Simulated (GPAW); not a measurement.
**Local fields in the dielectric function of AgBr (Fm-3m)**

Wanted: the dielectric function of AgBr (Fm-3m), with cost.

Program: GPAW 26.7.0. Level of theory: PBE and many-body steps on it, plane waves. Results are calculated unless marked as measured.

The database entry behind the starting cell differs from later determinations by our own check (about 0.6 % short of the room-temperature cell), so it need not match the best structure at ambient conditions.

## 1. The starting structure

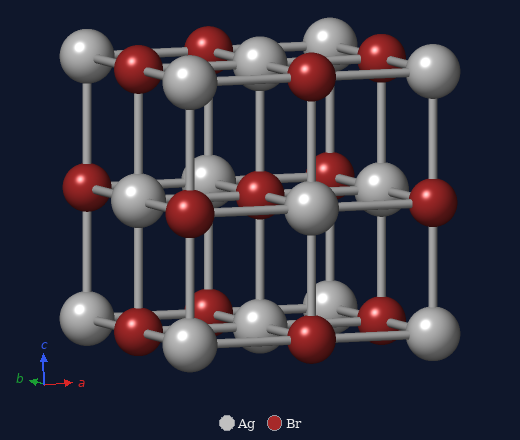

The cell as given, slightly off an axis (silver light grey, bromine red). This picture shows the conventional cell, with its axes. Some periodic images of atoms are drawn too.

Structure file:

```xyz
2
Lattice="0.0000 2.8702 2.8702 2.8702 0.0000 2.8702 2.8702 2.8702 0.0000" Properties=species:S:1:pos:R:3 pbc="T T T"
Ag    0.0000    0.0000    0.0000
Br    2.8702    2.8702    2.8702
```

The cell and positions come from the Crystallography Open Database and are kept as given unless a step says otherwise.

## 2. Empty states on the mesh, 10×10×10 mesh, 62 bands

This step: GPAW 26.7.0; DFT, PBE, plane waves, PAW.

The sums over transitions need many empty states on a uniform mesh; this step solves for them.

run.py

```python
import json
import numpy as np
from gpaw.mpi import world
from gpaw import GPAW

calc = GPAW('gs.gpw').fixed_density(kpts={'size': (10, 10, 10), 'gamma': True},
    nbands=72,
    convergence={'bands': 62},
    txt='nscf.txt')
calc.write('full.gpw', mode='all')
res = {}
kpts = calc.get_ibz_k_points()
res['kpts'] = kpts
res['eigenvalues'] = [calc.get_eigenvalues(kpt=k) for k in range(len(kpts))]
res['n_electrons'] = calc.get_number_of_electrons()

if world.rank == 0:
    with open('result.json', 'w') as f:
        json.dump(res, f, default=lambda x: x.tolist())
```

Command:

```console
$ mpirun -n 8 gpaw python run.py
```

Numbers of over 12 decimals in the logs are rounded to 6 here.

What it wrote:

```text
Diagonalizing LCAO Hamiltonian
Converting LCAO to pw mode
convergence criteria:
- Maximum integral of absolute [eigenst]ate change: 4e-08 eV^2 / valence electron
maximum number of iterations: 100

SCF iterations
|iter     |     time |      energy | eigst |  dens |
|iter:   1|  |             | +3.76 |       |
|iter:   2|  |             | +2.48 |       |
|iter:   3|  |             | +1.03 |       |
[...]
|iter:  12|  |             | -6.30 |       |
|iter:  13|  |             | -6.95 |       |
|iter:  14|  |             | -7.48c|       |
SCF steps: 14
  __  _  _
 | _ |_)|_||  |
 |__||  | ||/\| - 26.7.0

Input parameters:
  mode=PW(ecut=450.000000),
  convergence={'bands': 62},
  gpts=array([20, 20, 20]),
  kpts=MonkhorstPack(size=(10, 10, 10), gamma=True),
  maxiter=100,
  nbands=72,
  occupations=Occupations(name='fermi-dirac', width=0.001, fixmagmom=False),
  parallel={},
  xc=XC(name='PBE')
# Writing to full.gpw (mode='all')
  [... matrices ...]

timing:  # [seconds]
  Total: 0.055  # ━━━━━━━━━━━━━━━━━━━━━━━━━━━━━━━━━━━━━━━━━━━━━━━━━━━━━━━━━━━
```

Wall time 13 s (8 MPI ranks of Arm Neoverse V1, shared host); peak memory 1.3 GiB.

Numbers from this step:

```yaml
gap: 0.6548 eV
k_of_the_valence_top: 0.5, 0.5, 0.5
k_of_the_conduction_bottom: 0, 0, 0
least_direct_gap: 2.615 eV
k_points_computed: 47
lowest_point_of_the_top_converged_band_above_the_valence_top: 50.9071 eV
```

On this mesh the gap is 0.655 eV.

## 3. RPA response

The response function is computed on a frequency grid, with local fields up to the given cutoff.

This step: linear response, RPA, on PBE, plane waves, PAW.

run.py

```python
import json
import numpy as np
from gpaw.mpi import world
from gpaw.response.df import DielectricFunction

df = DielectricFunction('full.gpw',
    ecut=50,
    nbands=62,
    eta=0.2,
    frequencies={'type': 'nonlinear', 'domega0': 0.05, 'omega2': 10.0},
    intraband=False,
    txt='df.txt')
res = {'optical': {}, 'eels': []}
for d in 'x':
    y0, y = df.get_dielectric_function(direction=d, xc='RPA', filename=None)
    res['optical'][d] = [y0.real, y0.imag, y.real, y.imag]
res['w'] = df.get_frequencies()
for q_c in [[0.1, 0, 0], [0.2, 0, 0], [0.5, 0, 0], [0.8, 0, 0], [1.2, 0, 0]]:
    res['eels'].append(df.get_eels_spectrum(q_c=q_c, xc='RPA', filename=None))

if world.rank == 0:
    with open('result.json', 'w') as f:
        json.dump(res, f, default=lambda x: x.tolist())
```

Command:

```console
$ mpirun -n 8 gpaw python run.py
```

What it wrote:

```text
Using integrator: PointIntegrator
NonLinearFrequencyDescriptor(from 0.000 to 111.651 eV, 398 points)
Nonperiodic BCs:  [False False False]
Using integrator: PointIntegrator
NonLinearFrequencyDescriptor(from 0.000 to 111.651 eV, 398 points)
Nonperiodic BCs:  [False False False]

Calculating chi0 body with:
    Ground state adapter containing:
    Number of spins: 1
    Number of kpoints: 1000
    Number of irreducible kpoints: 47
    Number of completely occupied states: 12
    Number of partially occupied states: 12
    Occupied states memory: 1.46484375 M / cpu

    Linear response parametrization:
    q_c: [0.0, 0.0, 0.0]
    Number of frequency points: 398
    Planewave cutoff: 50.0
    Number of bands: 62
    Number of planewaves: 27
    Broadening (eta): 0.2
    comm.size: 8
    kncomm.size: 8
    blockcomm.size: 1

    Memory estimate of potentially large arrays:
        chi0_wGG: 4.427216 M / cpu
Integrating chi0 body.

Symmetries of q_c:
    Direct symmetries (Uq -> q): 48
    Indirect symmetries (TUq -> q): 0
In total 48 allowed symmetries.

  [... matrices ...]
47 groups of equivalent kpoints. 95.3% reduction.

Integral kind: spectral function

Calculating chi0 optical extensions with:
    Ground state adapter containing:
    Number of spins: 1
    Number of kpoints: 1000
    Number of irreducible kpoints: 47
    Number of completely occupied states: 12
    Number of partially occupied states: 12
    Occupied states memory: 1.46484375 M / cpu

    Linear response parametrization:
    Number of frequency points: 398
    Planewave cutoff: 50.0
    Number of bands: 62
    Number of planewaves: 27
    Broadening (eta): 0.2
Integrating chi0 head and wings.

Symmetries of q_c:
    Direct symmetries (Uq -> q): 48
    Indirect symmetries (TUq -> q): 0
In total 48 allowed symmetries.

  [... matrices ...]
47 groups of equivalent kpoints. 95.3% reduction.

Integral kind: spectral function wings

Calculating chi0 body with:
    Ground state adapter containing:
    Number of spins: 1
    Number of kpoints: 1000
    Number of irreducible kpoints: 47
    Number of completely occupied states: 12
    Number of partially occupied states: 12
    Occupied states memory: 1.46484375 M / cpu

    Linear response parametrization:
    q_c: [0.1, 0.0, 0.0]
    Number of frequency points: 398
    Planewave cutoff: 50.0
    Number of bands: 62
    Number of planewaves: 40
    Broadening (eta): 0.2
    comm.size: 8
    kncomm.size: 8
    blockcomm.size: 1

    Memory estimate of potentially large arrays:
        chi0_wGG: 9.716796875 M / cpu
Integrating chi0 body.

Symmetries of q_c:
    Direct symmetries (Uq -> q): 6
    Indirect symmetries (TUq -> q): 0
In total 6 allowed symmetries.

  [... matrices ...]
220 groups of equivalent kpoints. 78.0% reduction.

Integral kind: spectral function

[... 4 further calls ...]
```

Wall time 14 s (8 MPI ranks); peak memory 2.1 GiB; 1.9 min of CPU time.

This step gave:

| Item | Value |
| --- | --- |
| ε at zero frequency | 5.783 |
| the same without local fields | 6.197 |

The static value is 5.78.

The ε₂ has structure finer than the step of the table below, so its rows give means over 2 eV, whole bins alone (the curve runs from 0 to 39.8 eV). Peaks (eV: height): xx, no local fields 4.4: 10.2, 7.8: 4.80; xx, local fields 4.4: 9.63.

RPA, broadening 0.2 eV. Table of ε₂ by photon energy; means over each step:

```
photon energy (eV)  xx, no local fields  xx, local fields
                 2                0.637             0.635
                 4                 6.63              6.39
                 6                 4.68              4.26
                 8                 4.31              3.48
                10                 3.45              2.68
                12                 2.04              1.86
                14                0.997             0.963
                16                0.935             0.776
                18                0.880             0.652
                20                0.651             0.723
                22                0.428             0.501
                24                0.378             0.431
                26                0.320             0.371
                28                0.292             0.393
                30                0.255             0.339
                32                0.218             0.244
                34                0.171             0.193
                36                0.119             0.135
                38                0.110             0.119
```

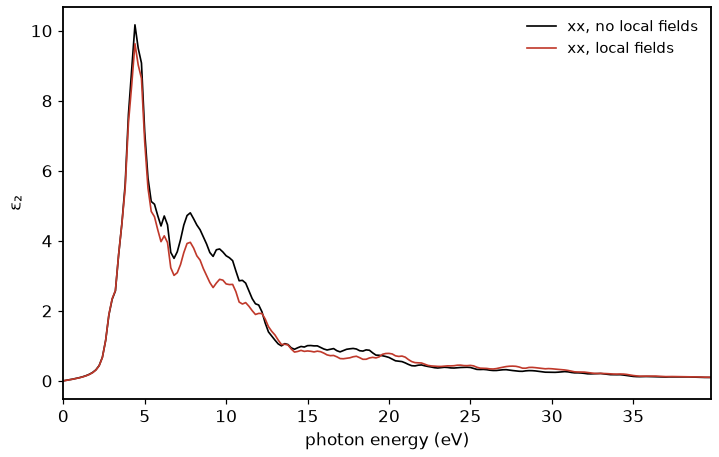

ε₂, plotted against photon energy.

The loss function, xx has structure finer than the step of the table below, so its rows give means over 2 eV, whole bins alone (the curve runs from 0 to 39.8 eV). Peaks (eV: height): 14.2: 1.21, 21.4: 1.20.

Optical limit, local fields. The loss function, xx by energy loss; means over each step:

```
energy loss (eV)  loss function, xx
               2             0.0104
               4             0.0678
               6              0.230
               8              0.268
              10              0.370
              12              0.535
              14               1.02
              16               1.11
              18              0.951
              20              0.904
              22               1.09
              24              0.812
              26              0.717
              28              0.698
              30              0.708
              32              0.571
              34              0.427
              36              0.277
              38              0.218
```

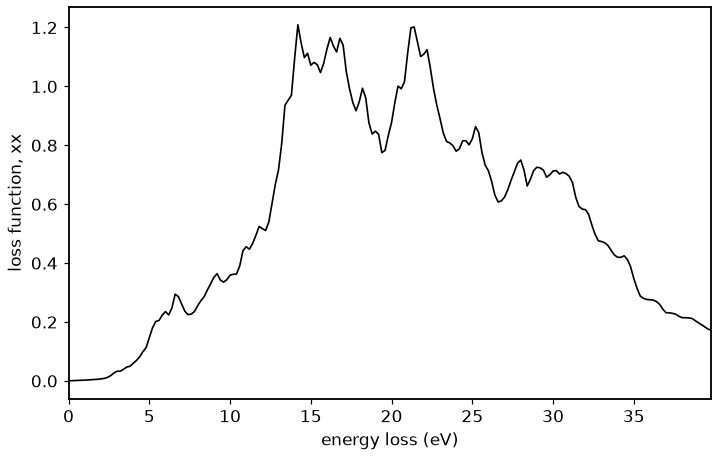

Loss function, xx, plotted against energy loss.

The -Im 1/eps(q) has structure finer than the step of the table below, so its rows give means over 5 eV, whole bins alone (the curve runs from 0 to 39.8 eV). Peaks (eV: height): q = 0.190 1/A 16.2: 0.995, 21.4: 1.04, 28.0: 0.758; q = 0.379 1/A 17.0: 0.888, 22.0: 1.06, 24.8: 0.950; q = 0.948 1/A 13.4: 0.643, 21.8: 1.05, 24.6: 1.03; q = 1.517 1/A 13.2: 0.407, 27.6: 0.761; q = 2.275 1/A 34.4: 0.437, 37.6: 0.417.

RPA, local fields; q along the first reciprocal vector. -Im 1/eps(q) against energy loss; means over each step:

```
energy loss (eV)  q = 0.190 1/A  q = 0.379 1/A  q = 0.948 1/A  q = 1.517 1/A  q = 2.275 1/A
               5          0.133          0.111         0.0422         0.0351         0.0406
              10          0.373          0.372          0.297          0.179         0.0913
              15          0.883          0.819          0.517          0.293          0.120
              20          0.862          0.869          0.786          0.443          0.177
              25          0.770          0.811          0.884          0.667          0.260
              30          0.715          0.670          0.616          0.656          0.358
              35          0.491          0.488          0.457          0.469          0.398
```

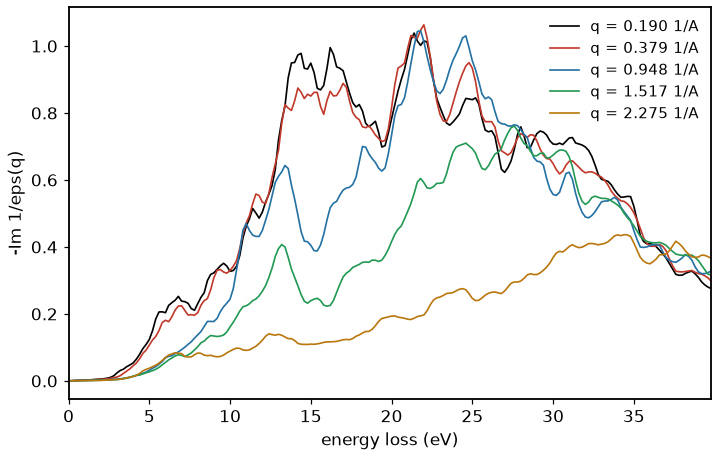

-Im 1/eps(q) against energy loss.

## 4. ALDA response

This step: linear response, ALDA, on PBE, plane waves, PAW.

run.py: that of step 3 with these lines changed.

```diff
@@ -14,7 +14,7 @@
 for d in 'x':
-    y0, y = df.get_dielectric_function(direction=d, xc='RPA', filename=None)
+    y0, y = df.get_dielectric_function(direction=d, xc='ALDA', filename=None)
     res['optical'][d] = [y0.real, y0.imag, y.real, y.imag]
 res['w'] = df.get_frequencies()
-for q_c in [[0.1, 0, 0], [0.2, 0, 0], [0.5, 0, 0], [0.8, 0, 0], [1.2, 0, 0]]:
-    res['eels'].append(df.get_eels_spectrum(q_c=q_c, xc='RPA', filename=None))
+for q_c in [[0.5, 0, 0]]:
+    res['eels'].append(df.get_eels_spectrum(q_c=q_c, xc='ALDA', filename=None))
```

Command:

```console
$ mpirun -n 8 gpaw python run.py
```

What it wrote:

```text
Using integrator: PointIntegrator
NonLinearFrequencyDescriptor(from 0.000 to 111.651 eV, 398 points)
Nonperiodic BCs:  [False False False]
Using integrator: PointIntegrator
NonLinearFrequencyDescriptor(from 0.000 to 111.651 eV, 398 points)
Nonperiodic BCs:  [False False False]

Calculating chi0 body with:
    Ground state adapter containing:
    Number of spins: 1
    Number of kpoints: 1000
    Number of irreducible kpoints: 47
    Number of completely occupied states: 12
    Number of partially occupied states: 12
    Occupied states memory: 1.46484375 M / cpu

    Linear response parametrization:
    q_c: [0.0, 0.0, 0.0]
    Number of frequency points: 398
    Planewave cutoff: 50.0
    Number of bands: 62
    Number of planewaves: 27
    Broadening (eta): 0.2
    comm.size: 8
    kncomm.size: 8
    blockcomm.size: 1

    Memory estimate of potentially large arrays:
        chi0_wGG: 4.427216 M / cpu
Integrating chi0 body.

Symmetries of q_c:
    Direct symmetries (Uq -> q): 48
    Indirect symmetries (TUq -> q): 0
In total 48 allowed symmetries.

  [... matrices ...]
47 groups of equivalent kpoints. 95.3% reduction.

Integral kind: spectral function

Calculating chi0 optical extensions with:
    Ground state adapter containing:
    Number of spins: 1
    Number of kpoints: 1000
    Number of irreducible kpoints: 47
    Number of completely occupied states: 12
    Number of partially occupied states: 12
    Occupied states memory: 1.46484375 M / cpu

    Linear response parametrization:
    Number of frequency points: 398
    Planewave cutoff: 50.0
    Number of bands: 62
    Number of planewaves: 27
    Broadening (eta): 0.2
Integrating chi0 head and wings.

Symmetries of q_c:
    Direct symmetries (Uq -> q): 48
    Indirect symmetries (TUq -> q): 0
[...]
(0,0)   1.00000000  0.99999950  yes
      (1,-1)  0.00000000  0.00000000  yes
      (1,0)   0.00000000  0.00000000  yes
[...]
In total: 1.000000 of the surface norm square is covered on average
      In total: 1.000000 of the surface norm square could be covered on average

    RSHE of atom 1
      (l,m)   max weight  avg weight  included
[...]
In total: 1.000000 of the surface norm square is covered on average
      In total: 1.000000 of the surface norm square could be covered on average

  [... matrices ...]

Calculating chi0 body with:
    Ground state adapter containing:
    Number of spins: 1
    Number of kpoints: 1000
    Number of irreducible kpoints: 47
    Number of completely occupied states: 12
    Number of partially occupied states: 12
    Occupied states memory: 1.46484375 M / cpu

    Linear response parametrization:
    q_c: [0.5, 0.0, 0.0]
    Number of frequency points: 398
    Planewave cutoff: 50.0
    Number of bands: 62
    Number of planewaves: 40
    Broadening (eta): 0.2
    comm.size: 8
    kncomm.size: 8
    blockcomm.size: 1

    Memory estimate of potentially large arrays:
        chi0_wGG: 9.716796875 M / cpu
Integrating chi0 body.

Symmetries of q_c:
    Direct symmetries (Uq -> q): 12
    Indirect symmetries (TUq -> q): 0
In total 12 allowed symmetries.

  [... matrices ...]
116 groups of equivalent kpoints. 88.4% reduction.

Integral kind: spectral function

Calculating ALDA kernel
Calculating f(G)
    Calculating PAW corrections

    RSHE of atom 0
      (l,m)   max weight  avg weight  included
[...]
[... further lines of this kind ...]
      In total: 1.000000 of the surface norm square is covered on average
      In total: 1.000000 of the surface norm square could be covered on average

    RSHE of atom 1
      (l,m)   max weight  avg weight  included
[...]
(4,-2)  0.00000000  0.00000000  yes
      (4,-1)  0.00000000  0.00000000  yes
      In total: 1.000000 of the surface norm square is covered on average
      In total: 1.000000 of the surface norm square could be covered on average
```

Wall time 6.7 s (8 MPI ranks); peak memory 2.1 GiB.

This step gave:

| Quantity | Value |
| --- | --- |
| ε at zero frequency | 5.888 |
| the same without local fields | 6.197 |

The static value is 5.89.

## 5. RPA response, local-field cutoff (10×10×10 mesh, 62 bands, screening to 100 eV, broadening 0.2 eV)

This step: linear response, RPA, on PBE, plane waves, PAW.

run.py: that of step 4 with these lines changed.

```diff
@@ -6,3 +6,3 @@
 df = DielectricFunction('full.gpw',
-    ecut=50,
+    ecut=100,
     nbands=62,
@@ -14,3 +14,3 @@
 for d in 'x':
-    y0, y = df.get_dielectric_function(direction=d, xc='ALDA', filename=None)
+    y0, y = df.get_dielectric_function(direction=d, xc='RPA', filename=None)
     res['optical'][d] = [y0.real, y0.imag, y.real, y.imag]
@@ -18,3 +18,3 @@
 for q_c in [[0.5, 0, 0]]:
-    res['eels'].append(df.get_eels_spectrum(q_c=q_c, xc='ALDA', filename=None))
+    res['eels'].append(df.get_eels_spectrum(q_c=q_c, xc='RPA', filename=None))
```

Command:

```console
$ mpirun -n 8 gpaw python run.py
```

What it wrote:

```text
Using integrator: PointIntegrator
NonLinearFrequencyDescriptor(from 0.000 to 111.651 eV, 398 points)
Nonperiodic BCs:  [False False False]
Using integrator: PointIntegrator
NonLinearFrequencyDescriptor(from 0.000 to 111.651 eV, 398 points)
Nonperiodic BCs:  [False False False]

Calculating chi0 body with:
    Ground state adapter containing:
    Number of spins: 1
    Number of kpoints: 1000
    Number of irreducible kpoints: 47
    Number of completely occupied states: 12
    Number of partially occupied states: 12
    Occupied states memory: 1.46484375 M / cpu

    Linear response parametrization:
    q_c: [0.0, 0.0, 0.0]
    Number of frequency points: 398
    Planewave cutoff: 100.0
    Number of bands: 62
    Number of planewaves: 113
    Broadening (eta): 0.2
    comm.size: 8
    kncomm.size: 8
    blockcomm.size: 1

    Memory estimate of potentially large arrays:
        chi0_wGG: 77.546112 M / cpu
Integrating chi0 body.

Symmetries of q_c:
    Direct symmetries (Uq -> q): 48
    Indirect symmetries (TUq -> q): 0
In total 48 allowed symmetries.

  [... matrices ...]
47 groups of equivalent kpoints. 95.3% reduction.

Integral kind: spectral function

Calculating chi0 optical extensions with:
    Ground state adapter containing:
    Number of spins: 1
    Number of kpoints: 1000
    Number of irreducible kpoints: 47
    Number of completely occupied states: 12
    Number of partially occupied states: 12
    Occupied states memory: 1.46484375 M / cpu

    Linear response parametrization:
    Number of frequency points: 398
    Planewave cutoff: 100.0
    Number of bands: 62
    Number of planewaves: 113
    Broadening (eta): 0.2
Integrating chi0 head and wings.

Symmetries of q_c:
    Direct symmetries (Uq -> q): 48
    Indirect symmetries (TUq -> q): 0
In total 48 allowed symmetries.

  [... matrices ...]
47 groups of equivalent kpoints. 95.3% reduction.

Integral kind: spectral function wings

Calculating chi0 body with:
    Ground state adapter containing:
    Number of spins: 1
    Number of kpoints: 1000
    Number of irreducible kpoints: 47
    Number of completely occupied states: 12
    Number of partially occupied states: 12
    Occupied states memory: 1.46484375 M / cpu

    Linear response parametrization:
    q_c: [0.5, 0.0, 0.0]
    Number of frequency points: 398
    Planewave cutoff: 100.0
    Number of bands: 62
    Number of planewaves: 108
    Broadening (eta): 0.2
    comm.size: 8
    kncomm.size: 8
    blockcomm.size: 1

    Memory estimate of potentially large arrays:
        chi0_wGG: 70.83544921875 M / cpu
Integrating chi0 body.

Symmetries of q_c:
    Direct symmetries (Uq -> q): 12
    Indirect symmetries (TUq -> q): 0
In total 12 allowed symmetries.

  [... matrices ...]
116 groups of equivalent kpoints. 88.4% reduction.

Integral kind: spectral function
```

The job ended after 9.1 s (8 MPI ranks; peak memory 3.2 GiB).

This step gave:

```yaml
eps_at_zero_frequency: 5.726
the_same_without_local_fields: 6.197
```

The static value is 5.73.

The ε₂ has structure finer than the step of the table below, so its rows give means over 5 eV, whole bins alone (the curve runs from 0 to 39.8 eV). Peaks (eV: height): xx, no local fields 4.4: 10.2, 7.8: 4.80; xx, local fields 4.4: 9.48.

RPA, broadening 0.2 eV. ε₂ against photon energy; means over each step:

```
photon energy (eV)  xx, no local fields  xx, local fields
                 5                 5.10              4.70
                10                 3.37              2.74
                15                0.993             0.908
                20                0.658             0.647
                25                0.349             0.402
                30                0.254             0.327
                35                0.148             0.166
```

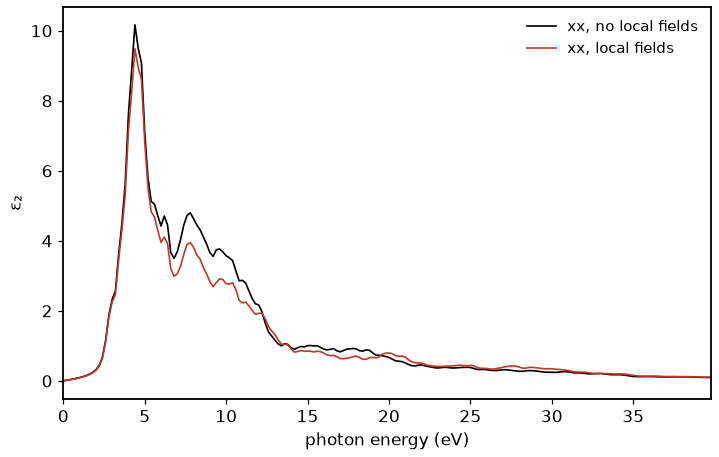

ε₂ against photon energy.

(Continued in part 2 of 2.)

[Paths, hosts, dates, memory and timing lines, banners, echoed tables and standing remarks are left out of the program output.]

[Logs are printed without paths, hosts, clocks, repeated set-up lines and the standing remarks that a program may print on its own settings, such as how far it seeks lower states.]

[Runs of the session that timed out or met a known fault of the program may be left out.]

[Hosts, paths, dates, database ids (printed as entryN), source tags and the programs' standing remarks are cut or masked in the printed files.]
